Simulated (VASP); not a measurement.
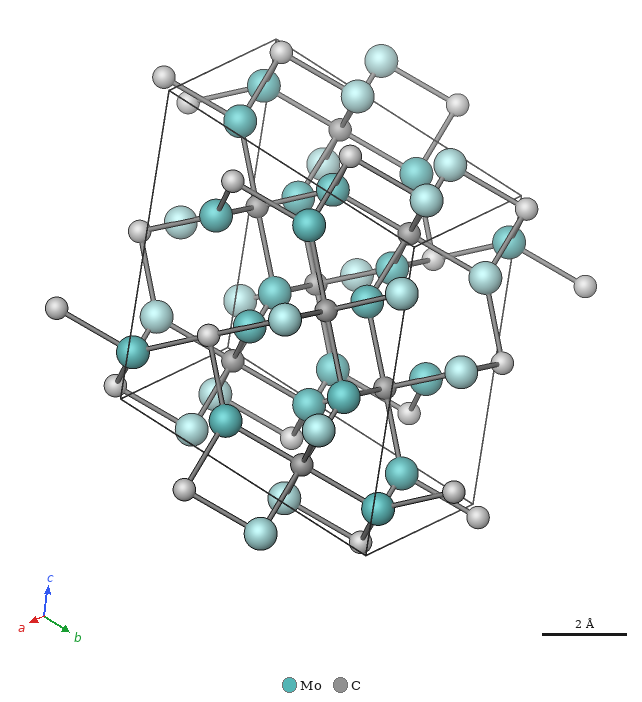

*The structure (ball-and-stick view of the reduced cell, seen slightly off an axis; neighbours outside the cell are drawn fainter).*

Core levels calculation, with input and output: Mo₂C (part 1 of 3)

- system: Mo₂C (Pbcn, 24 atoms in the cell)
- method: Kohn-Sham DFT of a periodic cell, PBEsol, VASP PAW PBE potentials, recommended, no spin polarisation (VASP 6.6.1)

The structure derives from an entry of the Crystallography Open Database.

OSZICAR
```
N       E                     dE             d eps       ncg     rms          rms(c)
DAV:   1     0.230981440141E+04    0.23098E+04   -0.11753E+05  8782   0.117E+03
DAV:   2    -0.172331105919E+03   -0.24821E+04   -0.23985E+04  9065   0.443E+02
DAV:   3    -0.301629095041E+03   -0.12930E+03   -0.12529E+03 10796   0.917E+01
DAV:   4    -0.305002608688E+03   -0.33735E+01   -0.33119E+01  9820   0.120E+01
DAV:   5    -0.305097908239E+03   -0.95300E-01   -0.94797E-01 10092   0.179E+00    0.103E+02
DAV:   6    -0.271582154742E+03    0.33516E+02   -0.21926E+02  9780   0.330E+01    0.206E+01
DAV:   7    -0.270673371108E+03    0.90878E+00   -0.80515E+00  9644   0.640E+00    0.102E+01
DAV:   8    -0.270474741238E+03    0.19863E+00   -0.11824E+00  9443   0.220E+00    0.160E+00
DAV:   9    -0.270447317498E+03    0.27424E-01   -0.40073E-01 10484   0.110E+00    0.730E-01
DAV:  10    -0.270436392116E+03    0.10925E-01   -0.96550E-02 10090   0.628E-01    0.205E-01
DAV:  11    -0.270435975819E+03    0.41630E-03   -0.51272E-03  9796   0.152E-01    0.568E-02
DAV:  12    -0.270436014629E+03   -0.38810E-04   -0.48835E-04  9956   0.466E-02    0.310E-02
DAV:  13    -0.270435995889E+03    0.18740E-04   -0.75011E-05  8756   0.162E-02    0.558E-03
DAV:  14    -0.270435995949E+03   -0.60023E-07   -0.13163E-05  8348   0.604E-03    0.335E-03
DAV:  15    -0.270435995737E+03    0.21117E-06   -0.17293E-06  6164   0.225E-03
   1 F= -.27043600E+03 E0= -.27043648E+03  d E =0.145490E-02
```

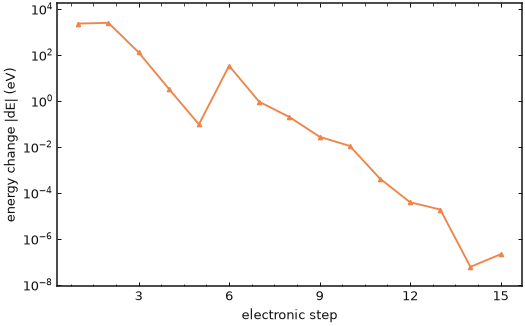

*Convergence of the self-consistent field: energy change |dE| against the electronic step.*

It takes 15 electronic steps. The density is held fixed in the first few steps, and dE rises again when its update begins.

Parts of OUTCAR
```
PREC = Accurate
   ENCUT = 300
   EDIFF = 1E-6
   ISMEAR = 1
   LREAL = False
   LASPH = True
   NELM = 60
   ISIF = 2
   GGA = PS

 ion  position               nearest neighbor table
   1  0.981  0.102  0.144-  17 2.09  20 2.11  24 2.12  10 2.90   8 2.90   5 2.94   6 2.94   9 2.97
                             7 2.98  16 3.01  15 3.01   4 3.01   3 3.01  14 3.01  13 3.01
   2  0.481  0.602  0.644-  18 2.09  19 2.11  23 2.12   9 2.90   7 2.90   6 2.94   5 2.94  10 2.97
                             8 2.98  16 3.01  15 3.01   4 3.01   3 3.01  14 3.01  13 3.01
   3  0.352  0.231  0.023-  19 2.09  17 2.11  21 2.12  11 2.90   5 2.90   7 2.94   8 2.94  12 2.97
                             6 2.98  14 3.01  13 3.01   2 3.01   1 3.01  16 3.01  15 3.01
   4  0.852  0.731  0.523-  20 2.09  18 2.11  22 2.12  12 2.90   6 2.90   8 2.94   7 2.94  11 2.97
                             5 2.98  14 3.01  13 3.01   2 3.01   1 3.01  16 3.01  15 3.01
   5  0.273  0.644  0.102-  19 2.09  17 2.11  22 2.12  14 2.90   3 2.90   1 2.94   2 2.94  13 2.97
                             4 2.98  12 3.01  11 3.01   8 3.01   7 3.01  10 3.01   9 3.01
   6  0.773  0.144  0.602-  20 2.09  18 2.11  21 2.12  13 2.90   4 2.90   2 2.94   1 2.94  14 2.97
                             3 2.98  12 3.01  11 3.01   8 3.01   7 3.01  10 3.01   9 3.01
   7  0.894  0.523  0.231-  18 2.09  19 2.11  24 2.12  15 2.90   2 2.90   3 2.94   4 2.94  16 2.97
                             1 2.98  10 3.01   9 3.01   6 3.01   5 3.01  12 3.01  11 3.01
   8  0.394  0.023  0.731-  17 2.09  20 2.11  23 2.12  16 2.90   1 2.90   4 2.94   3 2.94  15 2.97
                             2 2.98  10 3.01   9 3.01   6 3.01   5 3.01  12 3.01  11 3.01
   9  0.519  0.398  0.356-  22 2.09  24 2.11  20 2.12   2 2.90  16 2.90  13 2.94  14 2.94   1 2.97
                            15 2.98   8 3.01   7 3.01  12 3.01  11 3.01   6 3.01   5 3.01
  10  0.019  0.898  0.856-  21 2.09  23 2.11  19 2.12   1 2.90  15 2.90  14 2.94  13 2.94   2 2.97
                            16 2.98   8 3.01   7 3.01  12 3.01  11 3.01   6 3.01   5 3.01
  11  0.148  0.269  0.477-  23 2.09  22 2.11  18 2.12   3 2.90  13 2.90  15 2.94  16 2.94   4 2.97
                            14 2.98   6 3.01   5 3.01  10 3.01   9 3.01   8 3.01   7 3.01
  12  0.648  0.769  0.977-  24 2.09  21 2.11  17 2.12   4 2.90  14 2.90  16 2.94  15 2.94   3 2.97
                            13 2.98   6 3.01   5 3.01  10 3.01   9 3.01   8 3.01   7 3.01
  13  0.227  0.856  0.398-  23 2.09  22 2.11  17 2.12   6 2.90  11 2.90   9 2.94  10 2.94   5 2.97
                            12 2.98   4 3.01   3 3.01  16 3.01  15 3.01   2 3.01   1 3.01
  14  0.727  0.356  0.898-  24 2.09  21 2.11  18 2.12   5 2.90  12 2.90  10 2.94   9 2.94   6 2.97
                            11 2.98   4 3.01   3 3.01  16 3.01  15 3.01   2 3.01   1 3.01
  15  0.606  0.977  0.269-  21 2.09  23 2.11  20 2.12   7 2.90  10 2.90  11 2.94  12 2.94   8 2.97
                             9 2.98   2 3.01   1 3.01  14 3.01  13 3.01   4 3.01   3 3.01
  16  0.106  0.477  0.769-  22 2.09  24 2.11  19 2.12   8 2.90   9 2.90  12 2.94  11 2.94   7 2.97
                            10 2.98   2 3.01   1 3.01  14 3.01  13 3.01   4 3.01   3 3.01
  17  0.312  0.938  0.062-   1 2.09   8 2.09   5 2.11   3 2.11  12 2.12  13 2.12
  18  0.812  0.438  0.562-   2 2.09   7 2.09   6 2.11   4 2.11  11 2.12  14 2.12
  19  0.188  0.562  0.938-   5 2.09   3 2.09   2 2.11   7 2.11  10 2.12  16 2.12
  20  0.688  0.062  0.438-   6 2.09   4 2.09   1 2.11   8 2.11   9 2.12  15 2.12
  21  0.688  0.062  0.938-  10 2.09  15 2.09  14 2.11  12 2.11   3 2.12   6 2.12
  22  0.188  0.562  0.438-   9 2.09  16 2.09  13 2.11  11 2.11   4 2.12   5 2.12
  23  0.312  0.938  0.562-  13 2.09  11 2.09  10 2.11  15 2.11   2 2.12   8 2.12
  24  0.812  0.438  0.062-  14 2.09  12 2.09   9 2.11  16 2.11   1 2.12   7 2.12

  LATTYP: Found a face centered orthorhombic cell.
 ALAT       =     9.4700000000
 B/A-ratio  =     1.1003167899
 C/A-ratio  =     1.2724392819

  Lattice vectors:

 A1 = (   0.0000000000,   6.0250000000,  -5.2100000000)
 A2 = (   4.7350000000,   6.0250000000,   0.0000000000)
 A3 = (   4.7350000000,   0.0000000000,  -5.2100000000)

Analysis of symmetry for initial positions (statically):
=====================================================================
 Subroutine PRICEL returns following result:

  LATTYP: Found a simple orthorhombic cell.
 ALAT       =     4.7350000000
 B/A-ratio  =     1.1003167899
 C/A-ratio  =     1.2724392819

  Lattice vectors:

 A1 = (  -4.7350000000,   0.0000000000,   0.0000000000)
 A2 = (   0.0000000000,   0.0000000000,   5.2100000000)
 A3 = (   0.0000000000,   6.0250000000,   0.0000000000)

   2 primitive cells build up your supercell.

 Routine SETGRP: Setting up the symmetry group for a
 face centered orthorhombic supercell.

 Subroutine GETGRP returns: Found  8 space group operations
 (whereof  2 operations were pure point group operations)
 out of a pool of  8 trial point group operations.

The static configuration has the point symmetry S_2 .
 The point group associated with its full space group is D_2h.

Analysis of symmetry for dynamics (positions and initial velocities):
=====================================================================
 Subroutine PRICEL returns following result:

  LATTYP: Found a simple orthorhombic cell.
 ALAT       =     4.7350000000
 B/A-ratio  =     1.1003167899
 C/A-ratio  =     1.2724392819

  Lattice vectors:

 A1 = (  -4.7350000000,   0.0000000000,   0.0000000000)
 A2 = (   0.0000000000,   0.0000000000,   5.2100000000)
 A3 = (   0.0000000000,   6.0250000000,   0.0000000000)

   2 primitive cells build up your supercell.

 Routine SETGRP: Setting up the symmetry group for a
 face centered orthorhombic supercell.

 Subroutine GETGRP returns: Found  8 space group operations
 (whereof  2 operations were pure point group operations)
 out of a pool of  8 trial point group operations.

The dynamic configuration has the point symmetry S_2 .
 The point group associated with its full space group is D_2h.

 Subroutine INISYM returns: Found  8 space group operations
 (whereof  2 operations are pure point group operations),
 and found     2 'primitive' translations

----------------------------------------------------------------------------------------

                                     Primitive cell

  volume of cell :     148.6328

  direct lattice vectors                    reciprocal lattice vectors
    -4.735000000  0.000000000  0.000000000    -0.211193242  0.000000000  0.000000000
     0.000000000  0.000000000  5.210000000     0.000000000  0.000000000  0.191938580
     0.000000000  6.025000000  0.000000000     0.000000000  0.165975104  0.000000000

  length of vectors
     4.735000000  5.210000000  6.025000000     0.211193242  0.191938580  0.165975104

  position of ions in fractional coordinates (direct lattice)
     0.755000000  0.083000000  0.125000000
     0.745000000  0.583000000  0.375000000
     0.255000000  0.917000000  0.375000000
     0.245000000  0.417000000  0.125000000
     0.245000000  0.917000000  0.875000000
     0.255000000  0.417000000  0.625000000
     0.745000000  0.083000000  0.625000000
     0.755000000  0.583000000  0.875000000
     1.000000000  0.250000000  0.375000000
     0.500000000  0.750000000  0.125000000
     1.000000000  0.750000000  0.625000000
     0.500000000  0.250000000  0.875000000

  ion indices of the primitive-cell ions
   primitive index   ion index
                 1           1
                 2           3
                 3           6
                 4           7
                 5          10
                 6          11
                 7          13
                 8          15
                 9          17
                10          20
                11          21
                12          24

----------------------------------------------------------------------------------------

 KPOINTS: regular mesh

Automatic generation of k-mesh.
 Grid dimensions read from file:
 generate k-points for:    5    5    5

 Generating k-lattice:

  Cartesian coordinates                     Fractional coordinates (reciprocal lattice)
    -0.021119324  0.016597510  0.019193858     0.200000000  0.000000000  0.000000000
     0.021119324 -0.016597510  0.019193858     0.000000000  0.200000000  0.000000000
     0.021119324  0.016597510 -0.019193858    -0.000000000 -0.000000000  0.200000000

  Length of vectors
     0.033013745  0.033013745  0.033013745

  Shift w.r.t. Gamma in fractional coordinates (k-lattice)
     0.000000000  0.000000000  0.000000000

 Subroutine IBZKPT returns following result:
 ===========================================

 Found     27 irreducible k-points:

 Following reciprocal coordinates:
            Coordinates               Weight
  0.000000  0.000000  0.000000      1.000000
  0.200000  0.000000  0.000000      8.000000
  0.400000  0.000000 -0.000000      8.000000
  0.200000  0.200000  0.000000      2.000000
  0.400000  0.200000  0.000000      8.000000
 -0.400000  0.200000  0.000000      8.000000
 -0.200000  0.200000 -0.000000      4.000000
  0.400000  0.400000  0.000000      2.000000
 -0.400000  0.400000  0.000000      4.000000
  0.200000  0.000000  0.200000      2.000000
  0.400000  0.000000  0.200000      8.000000
 -0.400000 -0.000000  0.200000      8.000000
 -0.200000 -0.000000  0.200000      4.000000
  0.000000  0.200000  0.200000      2.000000
  0.400000  0.200000  0.200000      4.000000
 -0.400000  0.200000  0.200000      8.000000
 -0.200000  0.200000  0.200000      8.000000
 -0.400000  0.400000  0.200000      4.000000
 -0.200000  0.400000  0.200000      4.000000
  0.400000 -0.400000  0.200000      4.000000
  0.400000 -0.200000  0.200000      4.000000
  0.400000  0.000000  0.400000      2.000000
 -0.400000 -0.000000  0.400000      4.000000
 -0.400000  0.200000  0.400000      4.000000
 [... further k-points ...]
   k-points           NKPTS =     27   k-points in BZ     NKDIM =     27   number of bands    NBANDS=    153
   number of dos      NEDOS =    301   number of ions     NIONS =     24
   total plane-waves  NPLWV =  92160
   dimension x,y,z NGX =    48 NGY =   40 NGZ =   48
   dimension x,y,z NGXF=    96 NGYF=   80 NGZF=   96
   ions per type =              16   8
   NGX,Y,Z   is equivalent  to a cutoff of  10.02,  9.45, 10.41 a.u.
   NGXF,Y,Z  is equivalent  to a cutoff of  20.04, 18.89, 20.83 a.u.
 SYSTEM =  unknown system
   PREC   = accura    normal or accurate (medium, high low for compatibility)
   ISTART =      0    job   : 0-new  1-cont  2-samecut
   ICHARG =      2    charge: 1-file 2-atom 10-const
   ISPIN  =      1    spin polarized calculation?
   LNONCOLLINEAR =      F non collinear calculations
   LSORBIT =      F    spin-orbit coupling
   LASPH  =      T    aspherical Exc in radial PAW
   ENCUT  =  300.0 eV  22.05 Ry    4.70 a.u.  11.25  9.94 10.82*2*pi/ulx,y,z
   NELM   =     60;   NELMIN=  2; NELMDL= -5     # of ELM steps
   EDIFF  = 0.1E-05   stopping-criterion for ELM
   LREAL  =      F    real-space projection
   EDIFFG = 0.1E-04   stopping-criterion for IOM
   NSW    =      0    number of steps for IOM
   IBRION =     -1    ionic relax: 0-MD 1-quasi-New 2-CG
   NFREE  =      0    steps in history (QN), initial steepest desc. (CG)
   ISIF   =      2    stress and relaxation
   ISYM   =      2    0-nonsym 1-usesym 2-fastsym
   POTIM  = 0.5000    time-step for ionic-motion
   TEBEG  =    0.0;   TEEND  =   0.0 temperature during run
   PSTRESS=    0.0 pullay stress
   NELECT =     256.0000    total number of electrons
   NUPDOWN=      -1.0000    fix difference up-down
   EMIN   =  10.00;   EMAX   =-10.00  energy-range for DOS
   EFERMI =   0.00;   METHOD = LEGACY
   ISMEAR =     1;   SIGMA  =   0.10  broadening in eV -4-tet -1-fermi 0-gaus
   EFERMI_NEDOS =   21; number of points for ismear=-14 and -15
   IALGO  =     38    algorithm
   IMIX   =      4    mixing-type and parameters
     AMIX     =   0.40;   BMIX     =  1.00
     AMIX_MAG =   1.60;   BMIX_MAG =  1.00
  volume/ion in A,a.u.               =      12.39        83.59
  Fermi-wavevector in a.u.,A,eV,Ry     =   1.557542  2.943329 33.006898  2.425939
  Thomas-Fermi vector in A             =   2.661178
   LORBIT       =      0    0 simple, 1 ext, 2 COOP (PROOUT), +10 PAW based schemes
   GGA     = PS    functional components
   LHFCALC =     F    Hartree Fock is set to
   AEXX    =    0.0000 exact exchange contribution
   IVDW    =     0    specifies the selected vdW correction
   LEPSILON=     F    determine dielectric tensor
   LRPA    =     F    only Hartree local field effects (RPA)
 non-spin polarized calculation
 Methfessel and Paxton  Order N= 1 SIGMA  =   0.10
  energy-cutoff  :      300.00
  volume of cell :      297.27
 maximum number of plane-waves:      3525
 NGX is ok and might be reduce to    48
   NGX = 23   NGY = 19   NGZ = 21

 number of electron     256.0000030 magnetization

 Free energy of the ion-electron system (eV)
  ---------------------------------------------------
  ext. energy  EPLUGINS =         0.00000000
  ---------------------------------------------------
  free energy    TOTEN  =      -270.43599574 eV

  energy without entropy =     -270.43745064  energy(sigma->0) =     -270.43648070

 the core state eigenenergies are
   1-  1s -19804.2225  2s  -2784.4120  2p  -2487.4117  3s   -461.5860  3p   -364.2929
       3d   -206.1191
   2-  1s -19804.2225  2s  -2784.4120  2p  -2487.4117  3s   -461.5860  3p   -364.2929
       3d   -206.1191
   3-  1s -19804.2225  2s  -2784.4120  2p  -2487.4117  3s   -461.5860  3p   -364.2929
       3d   -206.1191
   4-  1s -19804.2225  2s  -2784.4120  2p  -2487.4117  3s   -461.5860  3p   -364.2929
       3d   -206.1191
   5-  1s -19804.2225  2s  -2784.4120  2p  -2487.4117  3s   -461.5860  3p   -364.2929
       3d   -206.1191
   6-  1s -19804.2225  2s  -2784.4120  2p  -2487.4117  3s   -461.5860  3p   -364.2929
       3d   -206.1191
   7-  1s -19804.2225  2s  -2784.4120  2p  -2487.4117  3s   -461.5860  3p   -364.2929
       3d   -206.1191
   8-  1s -19804.2225  2s  -2784.4120  2p  -2487.4117  3s   -461.5860  3p   -364.2929
       3d   -206.1191
   9-  1s -19804.2225  2s  -2784.4120  2p  -2487.4117  3s   -461.5860  3p   -364.2929
       3d   -206.1191
  10-  1s -19804.2225  2s  -2784.4120  2p  -2487.4117  3s   -461.5860  3p   -364.2929
       3d   -206.1191
  11-  1s -19804.2225  2s  -2784.4120  2p  -2487.4117  3s   -461.5860  3p   -364.2929
       3d   -206.1191
  12-  1s -19804.2225  2s  -2784.4120  2p  -2487.4117  3s   -461.5860  3p   -364.2929
       3d   -206.1191
  13-  1s -19804.2225  2s  -2784.4120  2p  -2487.4117  3s   -461.5860  3p   -364.2929
       3d   -206.1191
  14-  1s -19804.2225  2s  -2784.4120  2p  -2487.4117  3s   -461.5860  3p   -364.2929
       3d   -206.1191
  15-  1s -19804.2225  2s  -2784.4120  2p  -2487.4117  3s   -461.5860  3p   -364.2929
       3d   -206.1191
  16-  1s -19804.2225  2s  -2784.4120  2p  -2487.4117  3s   -461.5860  3p   -364.2929
       3d   -206.1191
  17-  1s   -254.6863
  18-  1s   -254.6863
  19-  1s   -254.6863
  20-  1s   -254.6863
  21-  1s   -254.6863
  22-  1s   -254.6863
  23-  1s   -254.6863
  24-  1s   -254.6863

 E-fermi :  12.0992     XC(G=0): -13.4693     alpha+bet :-19.5141

 val. band max:       12.0716484687   @ k =   0.2000   0.0000   0.0000
 cond. band min:      12.1088344426   @ k =   0.4000   0.2000   0.0000
 fundamental gap:      0.0371859739
 Fermi energy:        12.0991741632
```

Cost: the VASP run behind this (24 atoms in its input) took 5.1 min on 4 MPI ranks of Intel Xeon Platinum 8259CL (Skylake/Cascade Lake). Launch command: `mpirun -np 4 vasp_std > vasp.out`. The host was shared with other jobs, which can slow a run.
